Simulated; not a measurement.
Single-point calculation of Ge

The run: single-point calculation of Ge (Fmmm, 4 atoms in the cell). Method and program: DFT, LDA, plane waves, PAW, no spin polarisation.

The structure derives from a Materials Project entry. Figures and captions count atoms from 1; the log counts them from 0 in places.

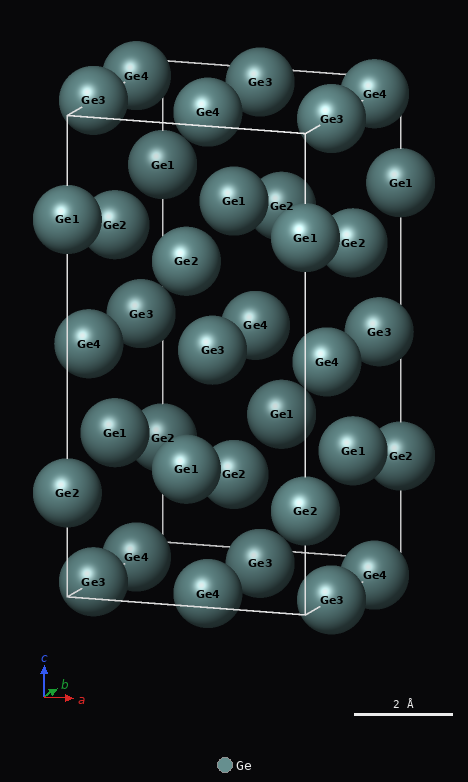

**Figure 1.** The structure as given in the input (spheres-only view of the cell 4 times as large as that of the calculation, set on its symmetry axes, seen slightly off an axis; atoms are numbered from 1 in the order of the input). An atom can appear more than once, as a periodic image.

The input:
```yaml
crystal:
  lattice:
    - [0.0, 2.8617351515, 5.0516746163]
    - [2.5991374308, 0.0, 5.0516746163]
    - [2.5991374308, 2.8617351515, 0.0]
  atoms:
    - { symbol: Ge, position: [0.7839550467, 0.7839550467, 0.2160449533] }
    - { symbol: Ge, position: [0.2160449533, 0.2160449533, 0.7839550467] }
    - { symbol: Ge, position: [0.2743647726, 0.7256352274, 0.2743647726] }
    - { symbol: Ge, position: [0.7256352274, 0.2743647726, 0.7256352274] }
kpoints:
  mp_grid: { grid: [10, 10, 10] }
hamiltonian:
  xc: lda
scf:
  occupations: { method: fermi_dirac, width: 0.025 }
output:
  forces: true
  eigenvalues: true
  stress: true
```

Hardware: 2 threads of Arm Neoverse V2, 24 GiB of memory available, shared host.

Run as:
```bash
dft run input.yaml --threads 2 --pin off --max-ram 5120MiB --backend cpu --events-out ev --progress --plain --runs-dir out
```

The program's output:
```
Engine: dft, aarch64-unknown-linux-gnu
Pseudopotentials: kind: paw
Pseudopotential: Ge, paw, valence charge 14, recommended cutoff 420 eV (normal), Ge.paw
Functional definition: SPW92
  exchange = slater_x
  correlation = pw_c
Crystal: 4 atoms, lattice volume = 75.149 Å³
Basis set: ecut = 420 eV, 1477 PW (Γ)
Bands: 34, of which v1, the nominal top of the filled ones, is band 28 counted from 1 (27 counted from 0)
Symmetry: 8 space group operations
Space group: Fmmm (ITA 69), of the structure as read, at distance tolerance 4.2e-5 Å
k-points: 171 of 1000
Non-local potential: Ge, projectors of the file, l = 0: 2, l = 1: 2, l = 2: 3, l = 3: 1
PAW form: soft (Blöchl's): semilocal exchange-correlation on the pseudo side does not see the compensation charge
PAW frozen core: Ge, regenerated for the run's functional, and the local potential with it (the file was generated under x = pbe(κ = 0.804, μ = 0.2195149727645171), c = pbe(β = 0.06672455060314922))
PAW one-centre angular grid: Ge, 590 points (default); XC on 64 Gauss nodes
Initial density: superposition of atomic densities (neutral atoms: chi_scale 0, normalization atom), corrected by the library's trained network
Initial wavefunctions: pseudopotential atomic-orbital guess
Functional: x = slater, c = lda
SCF iter   1: F=—  HF=-16862.086211 eV  |F-HF|=—  |Δ(HF+E_count)|=         —  Δρ=5.35e-3  dr2=1.04e-2  ethr=1.77e-3  ⟨swp⟩=6.2  Hψ=21834  notcnv=0  defer=8
preconditioner: auto → Kerker (q_TF=auto, 2.598 Å⁻¹)  [metal: Δε(μ)=0.004 eV  Ē_g=22.545 eV  σ=0.025 eV  W_gap=0.04  n_scr=28 (ndim 8)  ℏωp=32.1 eV  f_vac=0.000  D(μ)=1.65/eV (n_scr^D=10)]
SCF iter   2: F=—  HF=-16862.080999 eV  |F-HF|=—  |Δ(HF+E_count)|=   5.21e-3  Δρ=2.99e-3  dr2=4.43e-3  ethr=1.85e-5  ⟨swp⟩=2.3  Hψ=11109  notcnv=0  defer=68
SCF iter   3: F=—  HF=-16862.079732 eV  |F-HF|=—  |Δ(HF+E_count)|=   1.27e-3  Δρ=8.38e-4  dr2=4.61e-4  ethr=7.90e-6  ⟨swp⟩=1.4  Hψ=5751  notcnv=0  defer=68
SCF iter   4: F=—  HF=-16862.079522 eV  |F-HF|=—  |Δ(HF+E_count)|=   2.10e-4  Δρ=2.43e-4  dr2=2.92e-5  ethr=8.23e-7  ⟨swp⟩=2.0  Hψ=10213  notcnv=0  defer=68
SCF iter   5: F=—  HF=-16862.079511 eV  |F-HF|=—  |Δ(HF+E_count)|=   1.03e-5  Δρ=5.88e-5  dr2=1.83e-6  ethr=5.21e-8  ⟨swp⟩=2.0  Hψ=10416  notcnv=0  defer=68
SCF iter   6: F=—  HF=-16862.079510 eV  |F-HF|=—  |Δ(HF+E_count)|=   1.69e-6  Δρ=3.07e-5  dr2=4.51e-7  ethr=3.26e-9  ⟨swp⟩=2.0  Hψ=10407  notcnv=0  defer=69
SCF iter   7: F=—  HF=-16862.079510 eV  |F-HF|=—  |Δ(HF+E_count)|=   6.19e-8  Δρ=1.92e-5  dr2=1.13e-7  ethr=8.05e-10  ⟨swp⟩=2.0  Hψ=10385  notcnv=0  defer=69
SCF iter   8: F=-16862.079509 eV  HF=-16862.079510 eV  |F-HF|=1.94e-8  |Δ(HF+E_count)|=   1.44e-7  Δρ=5.83e-6  dr2=1.18e-8  ethr=1.79e-10  ⟨swp⟩=6.8  Hψ=19631  notcnv=0
SCF 1 converged in 8 iterations: F = -16862.079509 eV  dr2 = 1.18e-8
  greatest PAW one-centre occupation: 0.998 electrons in one spin orbital (limit 2), on the Ge atom at site 1 (counted from 0), in its partial waves of l = 2
```

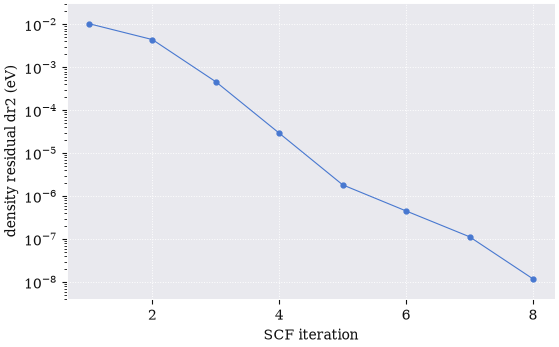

**Figure 2.** Convergence of the self-consistent field: density residual dr2 against the SCF iteration. The residual falls at every step.

```
SCF converged after 8 iterations
Free energy (F): -16862.079509 eV
Harris-Foulkes:  -16862.079510 eV  (|F-HF|=1.94e-8)
Internal energy: -16862.075886 eV  (E = F + TS)
E sigma→0 (E₀):  -16862.077698 eV
Entropy (-TS):   -0.003623 eV (-0.906 meV/atom)
Fermi energy:    10.610853 eV
--- Per-component energies (eV) ---
  E_band       = -476.821444
  E_kinetic    = 445.843494
  E_local      = -8661.929978  (includes V_loc(G=0)·N_el)
  E_nonlocal   = 1677.432578
  E_hartree    = 3787.233779
  E_xc         = -301.890566
  E_vxc        = -261.639518  (∫ρ·V_xc dr)
  E_paw        = -7756.027972  (= ΣΔE_a)
  E_vpaw       = -1250.987855  (= ΣTr[D̂ρ^β])
  E_aug_tail   = 0.001240  (compensation charges beyond the density's cutoff)
  E_ewald      = -6060.371767
  E_core_change = 7.633305  (= ΣΔE_core)
  E_smearing   = -0.003623  (= −TS)
  E_closure    = 0.000000  (closes the sum)
  Σ components = -16862.079509   (vs F -16862.079509, Δ=0.00e0)
--- Forces (eV/Å), atoms counted from 1 ---
  atom   1  Ge    -0.00000000     0.00000000    -0.05857176
  atom   2  Ge     0.00000000    -0.00000000     0.05857176
  atom   3  Ge    -0.00000000     0.01448351     0.00000000
  atom   4  Ge     0.00000000    -0.01448351     0.00000000
  max |Σ_I F_I| component: 1.39e-17 eV/Å
--- Stress (GPa, compression-positive) ---
       -3.166096       0.000000       0.000000
        0.000000      -3.122157       0.000000
        0.000000       0.000000      -2.854501
  P = ⅓ Tr σ = -3.0476 GPa (-30.476 kbar)
--- Band table (eV; the first three rows and the last of 171) ---
  k-point 0: bands = ["-14.1898", "-14.1454", "-14.1022", "-14.0966", "-14.0916", "-14.0896", "-14.0869", "-14.0667", "-14.0431", "-14.0251", "-14.0139", "-14.0076", "-13.9691", "-13.9690", "-13.9419", "-13.9227", "-13.9203", "-13.9124", "-13.9010", "-13.8266", "-2.5843", "2.2002", "4.2405", "6.8427", "7.8311", "8.2329", "8.6085", "8.7975", "9.0297", "13.5385", "14.4071", "14.6987", "17.0108", "17.8362"]
  k-point 1: bands = ["-14.1835", "-14.1427", "-14.1034", "-14.0933", "-14.0906", "-14.0888", "-14.0861", "-14.0604", "-14.0415", "-14.0251", "-14.0150", "-14.0045", "-13.9708", "-13.9694", "-13.9444", "-13.9271", "-13.9223", "-13.9166", "-13.9021", "-13.8332", "-2.4717", "2.1623", "4.3797", "6.0110", "7.0439", "8.3933", "8.9109", "9.2286", "9.7127", "13.9762", "14.0832", "14.9178", "16.7309", "17.2126"]
  k-point 2: bands = ["-14.1652", "-14.1345", "-14.1076", "-14.0929", "-14.0864", "-14.0822", "-14.0774", "-14.0458", "-14.0375", "-14.0263", "-14.0154", "-13.9970", "-13.9758", "-13.9714", "-13.9515", "-13.9373", "-13.9289", "-13.9281", "-13.9062", "-13.8517", "-2.1343", "2.1216", "4.0968", "5.0773", "6.3314", "8.5483", "9.2109", "10.1464", "10.7175", "12.8633", "15.0895", "15.4822", "15.8292", "16.3922"]
  k-point 170: bands = ["-14.1792", "-14.1393", "-14.0928", "-14.0845", "-14.0798", "-14.0773", "-14.0765", "-14.0519", "-14.0493", "-14.0256", "-14.0090", "-14.0058", "-13.9988", "-13.9613", "-13.9488", "-13.9451", "-13.9413", "-13.9138", "-13.9126", "-13.8292", "-1.4052", "-0.8776", "5.8473", "6.1107", "8.4407", "8.7710", "10.4056", "11.2383", "11.8239", "11.9731", "12.6161", "13.4611", "15.6842", "16.2178"]
```

Results in brief:

| quantity | value |
| --- | --- |
| outcome | converged |
| space group (tolerance 0.01 Å) | Fmmm (69) |
| electrons treated | 56 |
| free energy | −16862.0795 eV |
| Fermi energy | 10.611 eV |
| gap on the k-point mesh | none (metallic) |
| pressure | −3.05 GPa |
| largest force (length of the vector) | 0.059 eV/Å |
| wall time | 10 s (CPU time 21 s) |
| peak memory | 0.55 GiB |

Notes:

Settings chosen away from the usual ones: hamiltonian.xc set to lda (from r2scan); scf.occupations.method set to fermi_dirac (from gaussian); scf.occupations.width set to 0.025 (from 0.15); basis.ecutwfc removed.
